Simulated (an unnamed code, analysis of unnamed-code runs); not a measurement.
# Ge3N4 (P6_3/m), nudged elastic band: V_N hop (2.9 Å) (q = +3), part 2 of 4

How high is the barrier when N changes place in Ge3N4 (P6_3/m)? The case: V_N hop (2.9 Å), charge +3, in a cell of 56 host atoms with 1 N taken out.

unnamed code; plane-wave PAW DFT, PBEsol; nudged elastic band between two relaxed defect structures at fixed charge in a uniform background.

So far: The structure; Relaxation of the start point, charge +3.

### 2. Relaxation of the start point, charge +3 (continued)

Level of this step: plane-wave PAW DFT, PBEsol; relaxation of all atoms of a defect supercell at fixed charge in a uniform background (unnamed code).

Step by step:

```tsv
step	energy less that of the first step (eV)	largest force component (eV/Å)
1	0.0000	1.8226
2	-0.5701	0.9388
3	-1.1448	0.8489
4	-1.7774	0.9118
5	-2.0602	0.4278
6	-2.1235	0.2591
7	-2.1262	0.2058
8	-2.1455	0.0189
9	-2.1455	0.0189
```

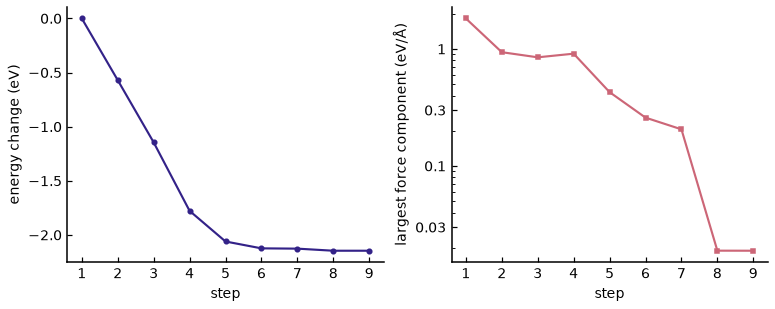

Energy and largest force along the relaxation.

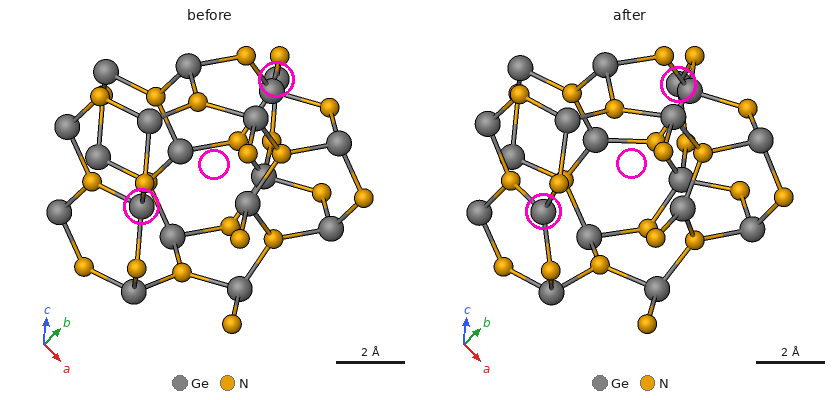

Before and after: the atoms that start within 5 Å of the centre. Ge31, which moves most, is ringed if it is among them. A ring with no atom in it marks the middle of the ideal hop.

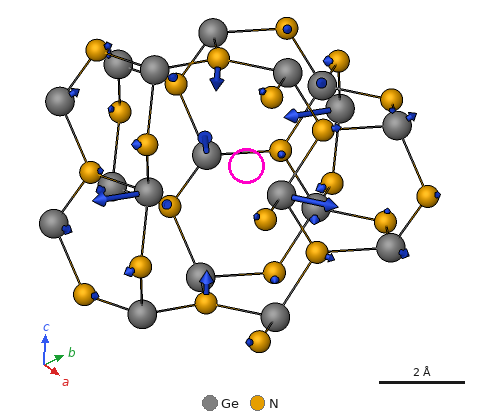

Displacements in the relaxation from the typed sites near the centre, exaggerated, the mean shift taken out; the longest in the cell stands for 0.58 Å. A ring marks the middle of the ideal hop wherever no atom is near it.

The atoms that moved most (Å, from the sites as typed, ahead of the random displacement, the mean shift of all atoms taken out):

```tsv
atom	dx	dy	dz	length
Ge31	0.062	-0.574	0.000	0.577
Ge34	-0.514	0.222	0.000	0.560
Ge30	0.437	0.336	0.000	0.551
N22	-0.001	-0.007	0.277	0.277
N49	-0.001	-0.007	-0.274	0.274
N28	0.027	-0.123	-0.024	0.128
Ge29	0.002	0.113	0.059	0.127
Ge15	0.002	0.112	-0.059	0.127
```

Neighbours of N40 at the end:

```tsv
atom	distance (Å)
Ge34	1.786
Ge19	1.874
Ge33	1.875
N28	2.959
N41	2.961
N35	2.985
N21	2.986
N26	3.036
N39	3.037
```

Numbers from this step:

* free energy: -113850.7471 eV
* r.m.s. move of the farther half of the atoms: 0.03742 Å
* largest move from the ideal geometry of this structure, a common shift of the far atoms taken out: 0.5823 Å

The relaxation gained 2.145 eV and ended with a largest force component of 0.019 eV/Å.

### 3. Relaxation of the end point, charge +3

The end point is relaxed in the same cell; its occupations differ from the start's, which matters only where levels are partly filled. Atoms more than 3.2 Å from the middle of the hop start where the first relaxation left them, the nearer ones on or close to their ideal places, with small random displacements. A width of 0.01 eV lets levels that lie close at the Fermi energy share an electron.

A first try with fixed occupations did not converge, so this run has a small smearing.

The input, qp3.end_smeared/input.yaml:

```yaml
crystal:
  lattice:
    - [8.05628999, -3.0e-08, 0.0]
    - [-4.02814497, 6.97695181, 0.0]
    - [0.0, 0.0, 12.33873077]
  atoms:
    - { symbol: Ge, position: [0.83097152, 0.23755612, 0.18611434] }
    - { symbol: Ge, position: [0.59395591, 0.82964145, 0.0625043] }
    - { symbol: Ge, position: [0.23654133, 0.40490387, 0.06253075] }
    - { symbol: Ge, position: [0.76291159, 0.592434, 0.18614444] }
    - { symbol: Ge, position: [0.40795565, 0.1693084, 0.18614528] }
    - { symbol: Ge, position: [0.16907683, 0.7622336, 0.06252875] }
    - { symbol: "N", position: [0.66745672, 0.33338317, 0.19107646] }
    - { symbol: "N", position: [0.33299982, 0.6653025, 0.06253102] }
    - { symbol: "N", position: [0.66763598, 0.97337396, 0.18784311] }
    - { symbol: "N", position: [0.69603596, 0.66941971, 0.06252017] }
    - { symbol: "N", position: [0.97486421, 0.3043032, 0.06252727] }
    - { symbol: "N", position: [0.02555524, 0.6935755, 0.18801196] }
    - { symbol: "N", position: [0.33209371, 0.02550257, 0.06252168] }
    - { symbol: "N", position: [0.30569522, 0.33030904, 0.18802413] }
    - { symbol: Ge, position: [0.83892935, 0.25261038, 0.43274451] }
    - { symbol: Ge, position: [0.59130391, 0.83068391, 0.31117314] }
    - { symbol: Ge, position: [0.23977969, 0.40715247, 0.31133892] }
    - { symbol: Ge, position: [0.74772218, 0.58630903, 0.4329434] }
    - { symbol: Ge, position: [0.40659207, 0.16939686, 0.4375] }
    - { symbol: Ge, position: [0.16802391, 0.75850489, 0.31141206] }
    - { symbol: "N", position: [0.66729533, 0.33379614, 0.44241542] }
    - { symbol: "N", position: [0.33280861, 0.66493551, 0.33491742] }
    - { symbol: "N", position: [0.66962347, 0.97424692, 0.4375] }
    - { symbol: "N", position: [0.683966, 0.66293461, 0.31059066] }
    - { symbol: "N", position: [0.98012295, 0.31646674, 0.31073549] }
    - { symbol: "N", position: [0.02575308, 0.69537655, 0.4375] }
    - { symbol: "N", position: [0.33822609, 0.02001725, 0.31054339] }
    - { symbol: "N", position: [0.29919311, 0.31209465, 0.43552631] }
    - { symbol: Ge, position: [0.83904653, 0.2527538, 0.69224996] }
    - { symbol: Ge, position: [0.59340793, 0.83060314, 0.5625] }
    - { symbol: Ge, position: [0.20384361, 0.32365394, 0.56252443] }
    - { symbol: Ge, position: [0.74766312, 0.5862744, 0.69205752] }
    - { symbol: Ge, position: [0.40659207, 0.16939686, 0.6875] }
    - { symbol: Ge, position: [0.16939686, 0.76280478, 0.5625] }
    - { symbol: "N", position: [0.66733381, 0.33380579, 0.68250695] }
    - { symbol: "N", position: [0.66962347, 0.97424692, 0.6875] }
    - { symbol: "N", position: [0.68566344, 0.66472729, 0.56249447] }
    - { symbol: "N", position: [0.97808823, 0.31286479, 0.56249201] }
    - { symbol: "N", position: [0.02575308, 0.69537655, 0.6875] }
    - { symbol: "N", position: [0.333333, -0.333333, 0.5625] }
    - { symbol: "N", position: [0.29993536, 0.31293229, 0.689411] }
    - { symbol: Ge, position: [0.83107901, 0.23770171, 0.93890561] }
    - { symbol: Ge, position: [0.59137576, 0.83083319, 0.8138178] }
    - { symbol: Ge, position: [0.2399323, 0.40726081, 0.81371287] }
    - { symbol: Ge, position: [0.76282393, 0.59245153, 0.93889448] }
    - { symbol: Ge, position: [0.4079745, 0.16925729, 0.93891689] }
    - { symbol: Ge, position: [0.16792519, 0.75843634, 0.81360711] }
    - { symbol: "N", position: [0.66745112, 0.33341572, 0.9334704] }
    - { symbol: "N", position: [0.33282641, 0.66501348, 0.79030079] }
    - { symbol: "N", position: [0.66742871, 0.97348984, 0.93720352] }
    - { symbol: "N", position: [0.68431668, 0.66335059, 0.81440964] }
    - { symbol: "N", position: [0.98025531, 0.31642793, 0.81426065] }
    - { symbol: "N", position: [0.02550211, 0.69336654, 0.93701243] }
    - { symbol: "N", position: [0.33794254, 0.01999101, 0.81445007] }
    - { symbol: "N", position: [0.30592204, 0.33048844, 0.93702479] }
total_charge: 3
basis:
  ecutwfc: 420
  xc_grid: 2
hamiltonian:
  xc: pbesol
kpoints:
  mp_grid: { grid: [1, 1, 1], shift: [0.25, 0.25, 0.25] }
scf:
  occupations: { method: fermi_dirac, width: 0.01 }
  max_iter: 150
output:
  forces: true
relax:
  f_tol: 0.02
  max_steps: 70
  random_displacement: { amplitude: 0.01, seed: 2578 }
```

Started as:

```bash
$ dft run input.yaml --threads 4 --pin off --max-ram 14131MiB --backend cpu --events-out ev --progress --plain --runs-dir out
```

Numbers of over 12 decimals in the logs are rounded to 6 here.

The log of the run:

```text
[...]
Crystal: 55 atoms, lattice volume = 693.540 Å³
Basis set: ecut = 420 eV, 13655 PW (Γ), exchange–correlation on 108×108×180 points (8 copies of the dense FFT grid, shifted against one another)
Bands: 299, of which v1, the nominal top of the filled ones, is band 244 counted from 1 (243 counted from 0)
Symmetry: 1 space group operations
k-points: 1
[...]
SCF iter   1: F=—  HF=-113849.433967 eV  |F-HF|=—  |Δ(HF+E_count)|=         —  Δρ=3.58e-2  dr2=1.48e1  ethr=1.77e-3  ⟨swp⟩=6.0  Hψ=1064  notcnv=0  defer=26
[...]
SCF iter  20: F=-113846.465476 eV  HF=-113846.465479 eV  |F-HF|=2.28e-6  |Δ(HF+E_count)|=   1.00e-6  Δρ=1.56e-5  dr2=3.22e-6  ethr=2.05e-9  ⟨swp⟩=2.0  Hψ=650  notcnv=0
SCF 1 converged in 20 iterations: F = -113846.465476 eV  dr2 = 3.22e-6
[...]
max |Σ_I F_I| component: 3.89e-5 eV/Å
--- Relaxed structure (23 steps of the walk, 20 accepted, 0 SCFs on fresh bases) ---
  F+E_penalty+E_count = -113849.95927124 eV   max|allowed force component| = 1.113e-2 eV/Å
  atoms:
    - { symbol: Ge, position: [0.827530, 0.236309, 0.186294] }
    - { symbol: Ge, position: [0.590820, 0.828297, 0.062449] }
    [... 16 atoms left out ...]
    - { symbol: Ge, position: [0.433109, 0.193949, 0.409216] }
    [... 2 atoms left out ...]
    - { symbol: N, position: [0.331463, 0.661332, 0.318920] }
    - { symbol: N, position: [0.663876, 0.979123, 0.438779] }
    [... 2 atoms left out ...]
    - { symbol: N, position: [0.027113, 0.704681, 0.440312] }
    [... 3 atoms left out ...]
    - { symbol: Ge, position: [0.592816, 0.835423, 0.562453] }
    [... 2 atoms left out ...]
    - { symbol: Ge, position: [0.432782, 0.193743, 0.715474] }
    - { symbol: Ge, position: [0.105432, 0.637002, 0.562461] }
    [... 1 atom left out ...]
    - { symbol: N, position: [0.664183, 0.979102, 0.686124] }
    [... 2 atoms left out ...]
    - { symbol: N, position: [0.027033, 0.704602, 0.684581] }
    - { symbol: N, position: [0.337439, -0.342270, 0.562384] }
    [... 15 atoms left out ...]
[key lines of the parts left out:]
SCF converged after 6 iterations
Free energy (F): -113849.959271 eV
Fermi energy:    9.041322 eV
```

The job ended after 4.1 min (4 threads of Arm Neoverse V2, shared host; peak memory 1.4 GiB; 16 min of CPU time).

Step by step (22 of 23):

```tsv
step	energy less that of the first step (eV)	largest force component (eV/Å)
1	0.0000	2.6379
2	-1.4383	2.3803
3	-2.2223	1.3039
4	-2.5874	0.9278
5	-2.8491	0.8873
6	-3.0762	0.5345
7	-3.0938	1.3829
8	-2.7895	1.6578
9	-3.1700	0.5101
10	-3.1701	0.2853
11	-3.1912	0.0312
13	-3.1923	0.0339
14	-3.1945	0.0713
15	-3.2133	0.3354
16	-3.1606	0.8951
17	-3.3300	0.6022
18	-3.4155	0.5308
19	-3.2554	1.0112
20	-3.4842	0.1446
21	-3.4901	0.1742
22	-3.4934	0.0425
23	-3.4938	0.0111
```

Relaxation steps 8, 16, 19 were tried and not accepted.

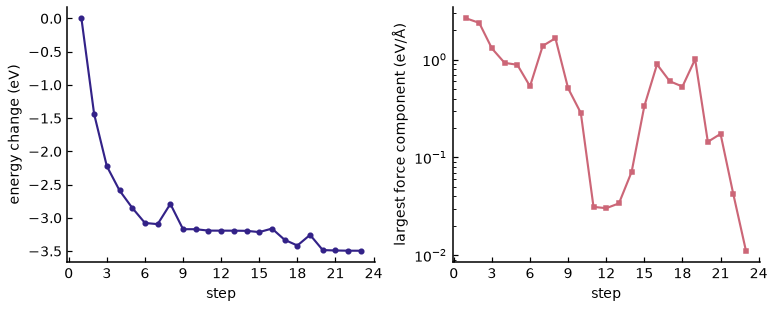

Energy and largest force along the relaxation.

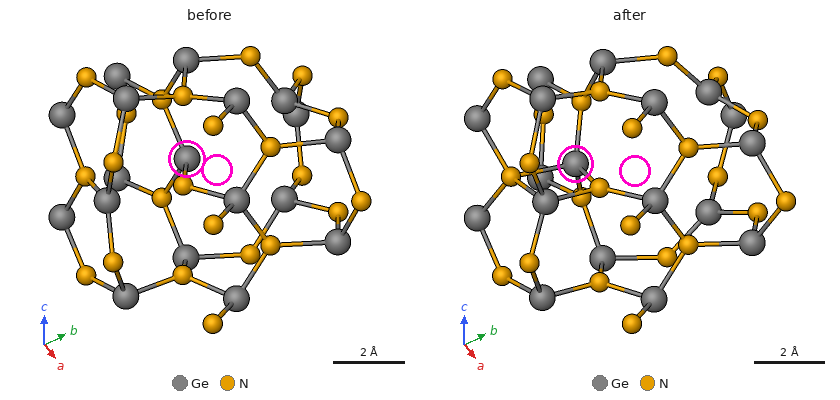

Before and after: the atoms that start within 5 Å of the centre. Ge34, which moves most, is ringed if it is among them. A ring with no atom in it marks the middle of the ideal hop.

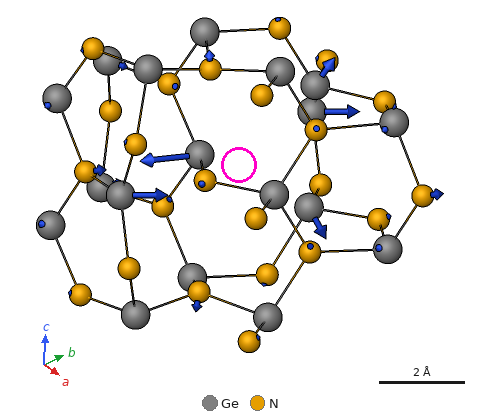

Displacements in the relaxation from the typed sites near the centre, exaggerated; the longest in the cell stands for 0.88 Å. A ring marks the middle of the ideal hop wherever no atom is near it.

The atoms that moved most (Å, from the sites as typed, ahead of the random displacement):

```tsv
atom	dx	dy	dz	length
Ge34	-0.008	-0.878	0.000	0.878
Ge31	0.177	0.561	0.000	0.588
Ge19	0.115	0.171	-0.348	0.405
Ge33	0.113	0.170	0.346	0.402
N38	0.002	0.227	0.001	0.227
N22	0.004	-0.025	-0.197	0.198
N49	0.004	-0.025	0.194	0.195
Ge18	0.057	0.147	0.053	0.167
```

Neighbours of N40 at the end:

```tsv
atom	distance (Å)
Ge34	1.791
Ge31	1.825
Ge30	1.827
N38	2.648
N37	2.745
N22	3.005
N49	3.006
N23	3.023
N36	3.025
```

Among the atoms that came to bonding distance: Ge31–N40 1.83 Å (from 2.42); Ge34–N38 2.05 Å (from 3.15).

Numbers from this step:

```
free energy                                                                                       : -113849.9593 eV
r.m.s. move of the farther half of the atoms                                                      : 0.04005 Å
largest move from the ideal geometry of this structure, a common shift of the far atoms taken out : 0.8684 Å
```

The relaxation gained 3.494 eV and ended with a largest force component of 0.011 eV/Å. The end lies 0.788 eV above the start.

[end of part 2 of 4]

[Logs are printed without paths, hosts, clocks, repeated set-up lines and the standing remarks that a program may print on its own settings, such as how far it seeks lower states.]

[Hosts, paths, dates, database ids (printed as entryN), source tags and the programs' standing remarks are cut or masked in the printed files.]
